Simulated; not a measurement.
# Run report: SiO$_{2}$, geometry relaxation (part 1 of 3)

- system: SiO$_{2}$ (Pnma, 12 atoms in the cell)
- method: DFT PBEsol, scalar-relativistic, plane waves, PAW, no spin polarisation

The structure was made by swapping elements on the sites of another compound; it need not be a known phase. It belongs to a series of runs on one base structure; here: Al -> Si on all its sites, cell and atoms relaxed. Figures and captions count atoms from 1; the log counts them from 0 in places.

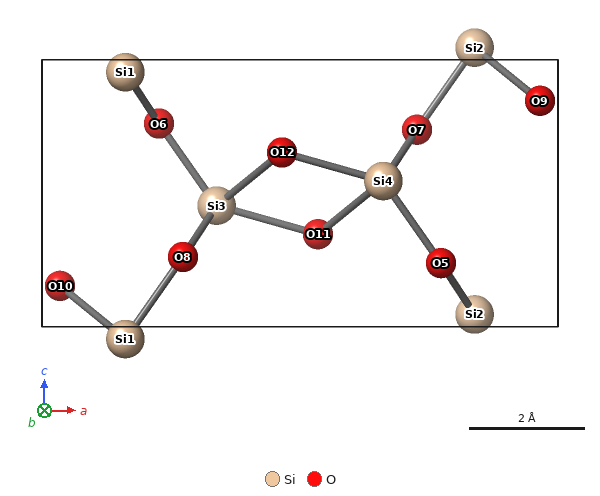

The input geometry (ball-and-stick view of the cell of the calculation, along the b axis; atoms are numbered from 1 in the order of the input).

Input
```yaml
crystal:
  lattice:
    - [9.0338548544, 0.0, 0.0]
    - [0.0, 2.8120506514, 0.0]
    - [0.0, 0.0, 4.6715836942]
  atoms:
    - { symbol: Si, position: [0.1615682744, 0.25, 0.9539249096] }
    - { symbol: Si, position: [0.8384317256, 0.75, 0.0460750904] }
    - { symbol: Si, position: [0.3384317256, 0.75, 0.4539249096] }
    - { symbol: Si, position: [0.6615682744, 0.25, 0.5460750904] }
    - { symbol: O, position: [0.7732385145, 0.25, 0.2384836807] }
    - { symbol: O, position: [0.2267614855, 0.75, 0.7615163193] }
    - { symbol: O, position: [0.7267614855, 0.75, 0.7384836807] }
    - { symbol: O, position: [0.2732385145, 0.25, 0.2615163193] }
    - { symbol: O, position: [0.9651677116, 0.25, 0.8468077922] }
    - { symbol: O, position: [0.0348322884, 0.75, 0.1531922078] }
    - { symbol: O, position: [0.5348322884, 0.75, 0.3468077922] }
    - { symbol: O, position: [0.4651677116, 0.25, 0.6531922078] }
basis:
  ecutwfc: 420
kpoints:
  mp_grid: { grid: [2, 8, 4] }
hamiltonian:
  xc: pbesol
scf:
  occupations: { method: gaussian, width: 0.1 }
output:
  forces: true
  stress: true
  eigenvalues: true
relax:
  adjacent_minimum: "off"
  f_tol: 0.05
  max_steps: 60
  cell: { stress_tol: 0.5 }
```

Launch command:
```bash
dft run input.yaml --threads 2 --pin off --max-ram 5120MiB --backend cpu --events-out ev --progress --plain --runs-dir out
```

Output
```
Engine: dft, aarch64-unknown-linux-gnu
Pseudopotentials: kind: paw
Pseudopotential: Si, paw, valence charge 4, recommended cutoff 420 eV (normal), Si.paw
Pseudopotential: O, paw, valence charge 6, recommended cutoff 420 eV (normal), O.paw
Functional definition: PBEsol
  exchange = pbesol_x
  correlation = pbesol_c
Crystal: 12 atoms, lattice volume = 118.675 Å³
Basis set: ecut = 420 eV, 2309 PW (Γ), exchange–correlation on 128×40×64 points (8 copies of the dense FFT grid, shifted against one another)
Bands: 44, of which v1, the nominal top of the filled ones, is band 32 counted from 1 (31 counted from 0)
Symmetry: 8 space group operations
Space group: Pnma (ITA 62), of the structure as read, at distance tolerance 4.9e-5 Å
k-points: 30 of 64
Non-local potential: Si, projectors of the file, l = 0: 2, l = 1: 2, l = 2: 2
Non-local potential: O, projectors of the file, l = 0: 2, l = 1: 2, l = 2: 1
PAW form: soft (Blöchl's): semilocal exchange-correlation on the pseudo side does not see the compensation charge
PAW frozen core: Si, regenerated for the run's functional, and the local potential with it (the file was generated under x = pbe(κ = 0.804, μ = 0.2195149727645171), c = pbe(β = 0.06672455060314922))
PAW frozen core: O, regenerated for the run's functional, and the local potential with it (the file was generated under x = pbe(κ = 0.804, μ = 0.2195149727645171), c = pbe(β = 0.06672455060314922))
PAW one-centre angular grid: Si, 110 points (default); XC on 64 Gauss nodes
PAW one-centre angular grid: O, 110 points (default); XC on 64 Gauss nodes
Initial density: superposition of atomic densities (neutral atoms: chi_scale 0, normalization atom), corrected by the library's trained network
Initial wavefunctions: pseudopotential atomic-orbital guess
Functional: x = pbesol(κ = 0.804, μ = 0.12345679012345678), c = pbesol(β = 0.046)
SCF iter   1: F=—  HF=-6975.804295 eV  |F-HF|=—  |Δ(HF+E_count)|=         —  Δρ=1.56e-2  dr2=2.70e-1  ethr=1.77e-3  ⟨swp⟩=7.6  Hψ=6776  notcnv=0  defer=20
preconditioner: auto → Resta (q_TF=auto, 2.461 Å⁻¹)  ε∞=4.1  [insulator: Δε(μ)=0.288 eV  Ē_g=15.520 eV  σ=0.100 eV  W_gap=0.96  n_scr=22 (ndim 8)  ℏωp=27.3 eV  f_vac=0.059  D(μ)=0.07/eV (n_scr^D=0)  ε∞_Penn≈4.1]
SCF iter   2: F=—  HF=-6975.727442 eV  |F-HF|=—  |Δ(HF+E_count)|=   7.69e-2  Δρ=5.88e-3  dr2=3.13e-2  ethr=4.22e-4  ⟨swp⟩=2.1  Hψ=2313  notcnv=0  defer=217
preconditioner: auto → LDOS  [insulator: Δε(μ)=0.109 eV  Ē_g=15.542 eV  σ=0.100 eV  W_gap=0.53  n_scr=22 (ndim 8)  ℏωp=27.3 eV  f_vac=0.060  D(μ)=0.45/eV (n_scr^D=2)  ε∞_Penn≈4.1  β→1.0]
SCF iter   3: F=—  HF=-6975.716232 eV  |F-HF|=—  |Δ(HF+E_count)|=   1.12e-2  Δρ=1.79e-3  dr2=2.56e-3  ethr=4.90e-5  ⟨swp⟩=2.0  Hψ=1941  notcnv=0  defer=217
SCF iter   4: F=—  HF=-6975.715712 eV  |F-HF|=—  |Δ(HF+E_count)|=   5.20e-4  Δρ=3.98e-4  dr2=1.23e-4  ethr=4.00e-6  ⟨swp⟩=2.0  Hψ=1831  notcnv=0  defer=217
SCF iter   5: F=—  HF=-6975.715708 eV  |F-HF|=—  |Δ(HF+E_count)|=   3.63e-6  Δρ=1.59e-4  dr2=1.95e-5  ethr=1.92e-7  ⟨swp⟩=2.0  Hψ=1958  notcnv=0  defer=217
SCF iter   6: F=—  HF=-6975.715666 eV  |F-HF|=—  |Δ(HF+E_count)|=   4.23e-5  Δρ=2.95e-5  dr2=9.17e-7  ethr=3.04e-8  ⟨swp⟩=2.0  Hψ=1944  notcnv=0  defer=218
SCF iter   7: F=-6975.715666 eV  HF=-6975.715666 eV  |F-HF|=4.45e-8  |Δ(HF+E_count)|=   3.52e-8  Δρ=7.40e-6  dr2=2.22e-8  ethr=1.56e-10  ⟨swp⟩=12.7  Hψ=7411  notcnv=0
SCF 1 converged in 7 iterations: F = -6975.715666 eV  dr2 = 2.22e-8
  greatest PAW one-centre occupation: 0.862 electrons in one spin orbital (limit 2), on the O atom at site 11 (counted from 0), in its partial waves of l = 0
relax step   1: F+E_penalty+E_count = -6975.71566572 eV  Δ(F+E_penalty+E_count) = +0.000e0 eV  max|allowed force component| = 8.717e0 eV/Å  Δτ_max = 0.0000 Å  P = -13.709 GPa  Ω = 118.675 Å³  (7 SCF iters, dr2 threshold 1.00e-7 eV, accepted)
Crystal: 12 atoms, lattice volume = 110.704 Å³
Basis set: ecut = 420 eV, 2143 PW (Γ), exchange–correlation on 128×40×64 points (8 copies of the dense FFT grid, shifted against one another)
Initial density: handed on by an earlier stage of this run
Initial wavefunctions: those handed on with the density
iter 1 solved again at ethr=9.05e-4 eV; its pass at ethr=3.10e-3 eV (dr2=5.79e-1 eV) is discarded
SCF iter   1: F=—  HF=-6982.444459 eV  |F-HF|=—  |Δ(HF+E_count)|=         —  Δρ=3.05e-2  dr2=5.75e-1  ethr=9.05e-4  ⟨swp⟩=1.6  Hψ=7373  notcnv=0
preconditioner: auto → Resta (q_TF=auto, 2.490 Å⁻¹)  ε∞=3.9  [insulator: Δε(μ)=2.948 eV  Ē_g=16.632 eV  σ=0.100 eV  W_gap=1.00  n_scr=22 (ndim 8)  ℏωp=28.2 eV  f_vac=0.009  D(μ)=0.00/eV (n_scr^D=0)  ε∞_Penn≈3.9]
SCF iter   2: F=—  HF=-6982.334301 eV  |F-HF|=—  |Δ(HF+E_count)|=   1.10e-1  Δρ=1.63e-2  dr2=1.61e-1  ethr=8.99e-4  ⟨swp⟩=3.5  Hψ=2329  notcnv=0
SCF iter   3: F=—  HF=-6982.299760 eV  |F-HF|=—  |Δ(HF+E_count)|=   3.45e-2  Δρ=5.33e-3  dr2=3.42e-2  ethr=2.52e-4  ⟨swp⟩=2.7  Hψ=2432  notcnv=0  defer=215
SCF iter   4: F=—  HF=-6982.290942 eV  |F-HF|=—  |Δ(HF+E_count)|=   8.82e-3  Δρ=1.38e-3  dr2=1.75e-3  ethr=5.35e-5  ⟨swp⟩=2.0  Hψ=1823  notcnv=0  defer=215
SCF iter   5: F=—  HF=-6982.291034 eV  |F-HF|=—  |Δ(HF+E_count)|=   9.11e-5  Δρ=7.00e-4  dr2=4.52e-4  ethr=2.73e-6  ⟨swp⟩=2.0  Hψ=1937  notcnv=0  defer=215
SCF iter   6: F=—  HF=-6982.290859 eV  |F-HF|=—  |Δ(HF+E_count)|=   1.75e-4  Δρ=1.29e-4  dr2=1.80e-5  ethr=7.06e-7  ⟨swp⟩=2.1  Hψ=1937  notcnv=0  defer=216
SCF iter   7: F=-6982.290873 eV  HF=-6982.290872 eV  |F-HF|=9.63e-7  |Δ(HF+E_count)|=   1.28e-5  Δρ=2.88e-5  dr2=1.16e-6  ethr=1.87e-9  ⟨swp⟩=12.8  Hψ=8469  notcnv=0
SCF 2 converged in 7 iterations: F = -6982.290873 eV  dr2 = 1.16e-6
  greatest PAW one-centre occupation: 0.863 electrons in one spin orbital (limit 2), on the O atom at site 11 (counted from 0), in its partial waves of l = 0
relax step   2: F+E_penalty+E_count = -6982.29087261 eV  Δ(F+E_penalty+E_count) = -6.575e0 eV  max|allowed force component| = 4.420e0 eV/Å  Δτ_max = 0.1972 Å  P = -15.632 GPa  Ω = 110.704 Å³  energy of the carried Pulay correction = +4.346e-2 eV  (7 SCF iters, dr2 threshold 1.20e-6 eV, accepted)
Crystal: 12 atoms, lattice volume = 104.677 Å³
Basis set: ecut = 420 eV, 2071 PW (Γ), exchange–correlation on 128×40×64 points (8 copies of the dense FFT grid, shifted against one another)
iter 1 solved again at ethr=6.59e-4 eV; its pass at ethr=3.10e-3 eV (dr2=4.22e-1 eV) is discarded
SCF iter   1: F=—  HF=-6984.580362 eV  |F-HF|=—  |Δ(HF+E_count)|=         —  Δρ=2.50e-2  dr2=4.20e-1  ethr=6.59e-4  ⟨swp⟩=2.1  Hψ=7844  notcnv=0
preconditioner: auto → Resta (q_TF=auto, 2.514 Å⁻¹)  ε∞=3.7  [insulator: Δε(μ)=5.100 eV  Ē_g=17.785 eV  σ=0.100 eV  W_gap=1.00  n_scr=22 (ndim 8)  ℏωp=29.0 eV  f_vac=0.007  D(μ)=0.00/eV (n_scr^D=0)  ε∞_Penn≈3.7]
SCF iter   2: F=—  HF=-6984.493324 eV  |F-HF|=—  |Δ(HF+E_count)|=   8.70e-2  Δρ=1.35e-2  dr2=1.27e-1  ethr=6.57e-4  ⟨swp⟩=3.3  Hψ=2349  notcnv=0
SCF iter   3: F=—  HF=-6984.462711 eV  |F-HF|=—  |Δ(HF+E_count)|=   3.06e-2  Δρ=4.17e-3  dr2=1.87e-2  ethr=1.99e-4  ⟨swp⟩=2.4  Hψ=2421  notcnv=0  defer=23
SCF iter   4: F=—  HF=-6984.457534 eV  |F-HF|=—  |Δ(HF+E_count)|=   5.18e-3  Δρ=1.06e-3  dr2=9.66e-4  ethr=2.92e-5  ⟨swp⟩=2.4  Hψ=2307  notcnv=0  defer=25
SCF iter   5: F=—  HF=-6984.457579 eV  |F-HF|=—  |Δ(HF+E_count)|=   4.45e-5  Δρ=5.37e-4  dr2=2.49e-4  ethr=1.51e-6  ⟨swp⟩=2.0  Hψ=2043  notcnv=0  defer=25
SCF iter   6: F=—  HF=-6984.457535 eV  |F-HF|=—  |Δ(HF+E_count)|=   4.40e-5  Δρ=1.11e-4  dr2=1.18e-5  ethr=3.89e-7  ⟨swp⟩=2.1  Hψ=1919  notcnv=0  defer=25
SCF iter   7: F=-6984.457541 eV  HF=-6984.457541 eV  |F-HF|=3.90e-7  |Δ(HF+E_count)|=   6.26e-6  Δρ=2.13e-5  dr2=5.59e-7  ethr=1.87e-9  ⟨swp⟩=11.9  Hψ=7984  notcnv=0
SCF 3 converged in 7 iterations: F = -6984.457541 eV  dr2 = 5.59e-7
  greatest PAW one-centre occupation: 0.865 electrons in one spin orbital (limit 2), on the O atom at site 11 (counted from 0), in its partial waves of l = 0
relax step   3: F+E_penalty+E_count = -6984.45754132 eV  Δ(F+E_penalty+E_count) = -2.167e0 eV  max|allowed force component| = 1.201e0 eV/Å  Δτ_max = 0.1631 Å  P = -6.296 GPa  Ω = 104.677 Å³  energy of the carried Pulay correction = +7.838e-2 eV  (7 SCF iters, dr2 threshold 1.20e-6 eV, accepted)
Crystal: 12 atoms, lattice volume = 102.756 Å³
Basis set: ecut = 420 eV, 2031 PW (Γ), exchange–correlation on 128×40×64 points (8 copies of the dense FFT grid, shifted against one another)
iter 1 solved again at ethr=6.29e-4 eV; its pass at ethr=3.10e-3 eV (dr2=4.02e-1 eV) is discarded
SCF iter   1: F=—  HF=-6984.904788 eV  |F-HF|=—  |Δ(HF+E_count)|=         —  Δρ=3.06e-2  dr2=4.04e-1  ethr=6.29e-4  ⟨swp⟩=2.0  Hψ=8013  notcnv=0
preconditioner: auto → Resta (q_TF=auto, 2.521 Å⁻¹)  ε∞=3.6  [insulator: Δε(μ)=5.842 eV  Ē_g=18.199 eV  σ=0.100 eV  W_gap=1.00  n_scr=22 (ndim 8)  ℏωp=29.3 eV  f_vac=0.009  D(μ)=0.00/eV (n_scr^D=0)  ε∞_Penn≈3.6]
SCF iter   2: F=—  HF=-6984.829799 eV  |F-HF|=—  |Δ(HF+E_count)|=   7.50e-2  Δρ=1.63e-2  dr2=1.11e-1  ethr=6.29e-4  ⟨swp⟩=2.1  Hψ=1677  notcnv=0
SCF iter   3: F=—  HF=-6984.809748 eV  |F-HF|=—  |Δ(HF+E_count)|=   2.01e-2  Δρ=3.59e-3  dr2=8.86e-3  ethr=1.74e-4  ⟨swp⟩=2.4  Hψ=2237  notcnv=0
SCF iter   4: F=—  HF=-6984.807494 eV  |F-HF|=—  |Δ(HF+E_count)|=   2.25e-3  Δρ=7.84e-4  dr2=3.14e-4  ethr=1.38e-5  ⟨swp⟩=2.0  Hψ=2033  notcnv=0
SCF iter   5: F=—  HF=-6984.807618 eV  |F-HF|=—  |Δ(HF+E_count)|=   1.24e-4  Δρ=2.74e-4  dr2=5.48e-5  ethr=4.90e-7  ⟨swp⟩=2.6  Hψ=2162  notcnv=0
SCF iter   6: F=—  HF=-6984.807613 eV  |F-HF|=—  |Δ(HF+E_count)|=   4.75e-6  Δρ=8.12e-5  dr2=4.55e-6  ethr=8.56e-8  ⟨swp⟩=2.0  Hψ=2048  notcnv=0
SCF iter   7: F=-6984.807615 eV  HF=-6984.807615 eV  |F-HF|=2.12e-7  |Δ(HF+E_count)|=   1.50e-6  Δρ=1.90e-5  dr2=4.22e-7  ethr=1.87e-9  ⟨swp⟩=10.8  Hψ=6668  notcnv=0
SCF 4 converged in 7 iterations: F = -6984.807615 eV  dr2 = 4.22e-7
  greatest PAW one-centre occupation: 0.866 electrons in one spin orbital (limit 2), on the O atom at site 11 (counted from 0), in its partial waves of l = 0
relax step   4: F+E_penalty+E_count = -6984.80761519 eV  Δ(F+E_penalty+E_count) = -3.501e-1 eV  max|allowed force component| = 6.129e-1 eV/Å  Δτ_max = 0.2000 Å  P = +0.632 GPa  Ω = 102.756 Å³  energy of the carried Pulay correction = +8.992e-2 eV  (7 SCF iters, dr2 threshold 1.20e-6 eV, accepted)
Crystal: 12 atoms, lattice volume = 102.552 Å³
Basis set: ecut = 420 eV, 2047 PW (Γ), exchange–correlation on 128×40×64 points (8 copies of the dense FFT grid, shifted against one another)
iter 1 solved again at ethr=1.31e-4 eV; its pass at ethr=3.10e-3 eV (dr2=8.35e-2 eV) is discarded
SCF iter   1: F=—  HF=-6984.929065 eV  |F-HF|=—  |Δ(HF+E_count)|=         —  Δρ=1.51e-2  dr2=8.31e-2  ethr=1.31e-4  ⟨swp⟩=2.0  Hψ=7280  notcnv=0  defer=2
preconditioner: auto → Resta (q_TF=auto, 2.522 Å⁻¹)  ε∞=3.6  [insulator: Δε(μ)=5.845 eV  Ē_g=18.146 eV  σ=0.100 eV  W_gap=1.00  n_scr=22 (ndim 8)  ℏωp=29.3 eV  f_vac=0.003  D(μ)=0.00/eV (n_scr^D=0)  ε∞_Penn≈3.6]
SCF iter   2: F=—  HF=-6984.916058 eV  |F-HF|=—  |Δ(HF+E_count)|=   1.30e-2  Δρ=8.15e-3  dr2=2.48e-2  ethr=1.30e-4  ⟨swp⟩=1.0  Hψ=1320  notcnv=0
SCF iter   3: F=—  HF=-6984.911594 eV  |F-HF|=—  |Δ(HF+E_count)|=   4.46e-3  Δρ=5.96e-4  dr2=1.90e-4  ethr=3.87e-5  ⟨swp⟩=2.6  Hψ=2199  notcnv=0
SCF iter   4: F=—  HF=-6984.911682 eV  |F-HF|=—  |Δ(HF+E_count)|=   8.74e-5  Δρ=2.72e-4  dr2=5.01e-5  ethr=2.97e-7  ⟨swp⟩=2.0  Hψ=2173  notcnv=0
SCF iter   5: F=—  HF=-6984.911673 eV  |F-HF|=—  |Δ(HF+E_count)|=   8.67e-6  Δρ=5.50e-5  dr2=1.74e-6  ethr=7.82e-8  ⟨swp⟩=2.0  Hψ=2053  notcnv=0
SCF iter   6: F=-6984.911674 eV  HF=-6984.911674 eV  |F-HF|=1.35e-8  |Δ(HF+E_count)|=   1.43e-6  Δρ=1.25e-5  dr2=1.56e-7  ethr=1.87e-9  ⟨swp⟩=9.7  Hψ=6455  notcnv=0
the search or the solves at the SCF's close seem to have found levels that the self-consistency loop had missed (the run counts 2). By its estimate they hold under 1e-12 electrons; where the run keeps them, the occupations were computed again with them
SCF 5 converged in 6 iterations: F = -6984.911674 eV  dr2 = 1.56e-7
```

Time and hardware: the PBEsol cell relaxation behind this (12 atoms in its input) took 54 s (wall time) on 2 threads of Arm Neoverse V1, with a peak memory of 0.45 GiB. The host was shared with other jobs. The program was a development build.
